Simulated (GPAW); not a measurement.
# How GaS refracts light

GaS (space group P6₃/mmc, No. 194); a = 3.585 Å and c = 15.500 Å. The response was computed with PBE in GPAW, with local fields in the random-phase approximation (RPA), on a mesh of 12 × 12 × 6 k-points, with Lorentzian lines of 0.20 eV full width, widened afterwards by a Gaussian of 0.51 eV to dampen the ripples of the k-mesh. The curves follow from the dielectric function for the field along the optic axis.

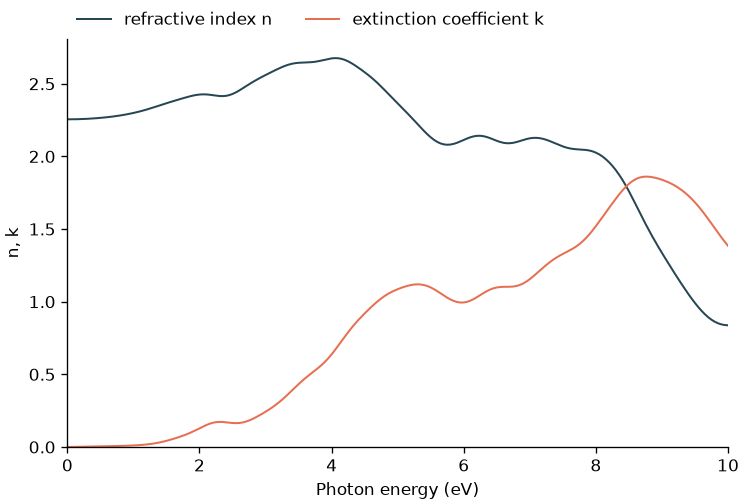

Far below the gap n is 2.25, and at 1 eV it has grown to 2.30. The smallest vertical gap on the mesh is 1.66 eV. n is largest at 4.0 eV, with 2.68. k, which sets how fast the wave dies away, is largest at 8.8 eV (1.86).

Small bumps, above all near the onset, can be left over from the k-mesh. Excitons are missing, so measured absorption is stronger near its onset. PBE as a rule gives too small a gap, so direct absorption probably starts at a higher energy in the real crystal.

Measured cost of this study's runs, whether or not they are used above (GPAW, PBE, GaS, 8 atoms, cutoff 450 eV), all on 1 thread of Arm Neoverse V1, shared host:

| run | k-mesh | local-field cutoff | wall time |
| --- | --- | --- | --- |
| SCF | 9×9×2 | – | 45 s |
| states at fixed density | 12×12×6 | – | 19 min |
| dielectric function | 12×12×6 | 60 eV | 2.4 min |

Each time is that of one step. Some steps read the files of earlier runs, which need not all be listed here.
